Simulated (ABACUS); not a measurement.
System: diamond-type Ge, space group Fd-3m (No. 227), 2 atoms in the primitive cell. The cell is scaled uniformly. Method: rPW86PBE, unnamed-code NC PBE, no spin polarisation, no spin-orbit coupling, 6×6×6 k mesh, 1075 eV cutoff, Fermi-Dirac smearing of 0.05 eV (ABACUS).

At 23.09 Å³/atom the lowest conduction levels at the points plotted lie −0.35 eV (Γ), 0.08 eV (L) and 0.84 eV (X) above the valence top at Γ.

### How does each level move from 21.28 Å³/atom to 24.00 Å³/atom?

Γ falls by 1.12 eV, L falls by 0.38 eV and X rises by 0.12 eV. Straight lines against ln V have slopes of −9.3 eV at Γ, −3.2 eV at L and +1.0 eV at X. Going by straight lines between the points, the lowest is the one at L up to about 21.53 Å³/atom and the one at Γ beyond. With the valence top at Γ, the lowest of these transitions turns from indirect to direct near 21.53 Å³/atom.

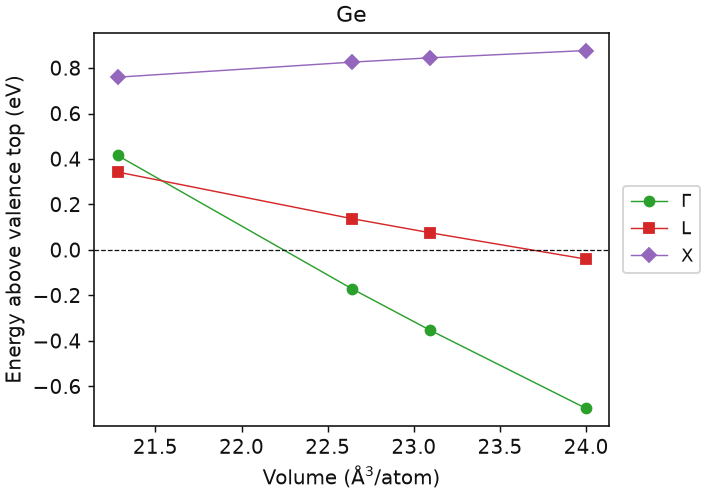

Lowest conduction level at each named k point, counted from the valence-band top at Γ. A negative value at Γ means that the s-like level, then filled, lies under the p-like triplet: the bands are inverted and there is no gap.

| volume | Γ (eV) | L (eV) | X (eV) |
| --- | --- | --- | --- |
| 21.28 Å³/atom | 0.42 | 0.34 | 0.76 |
| 22.64 Å³/atom | −0.17 | 0.14 | 0.83 |
| 23.09 Å³/atom | −0.35 | 0.08 | 0.84 |
| 24.00 Å³/atom | −0.70 | −0.04 | 0.88 |

The potentials were made for another functional. Spin-orbit coupling is left out, which matters for Ge. Measured Ge has an indirect gap, with the conduction bottom at L. LDA, GGA and most meta-GGA functionals understate gaps. Measured Ge has a positive gap at its own volume; this functional understates it.

Wall-clock times with 2 atoms in the input: rPW86PBE equation of state (3 runs), 7.1 to 7.5 s each; rPW86PBE band structure, 10 s. They ran on 4 MPI ranks of Intel Xeon Platinum 8259CL (Skylake/Cascade Lake). Launch command of the longest: `OMP_NUM_THREADS=1 mpirun -np 4 abacus > log`. The times give a sense of scale, and aren't a controlled comparison. The hosts were shared, so the times are rough.
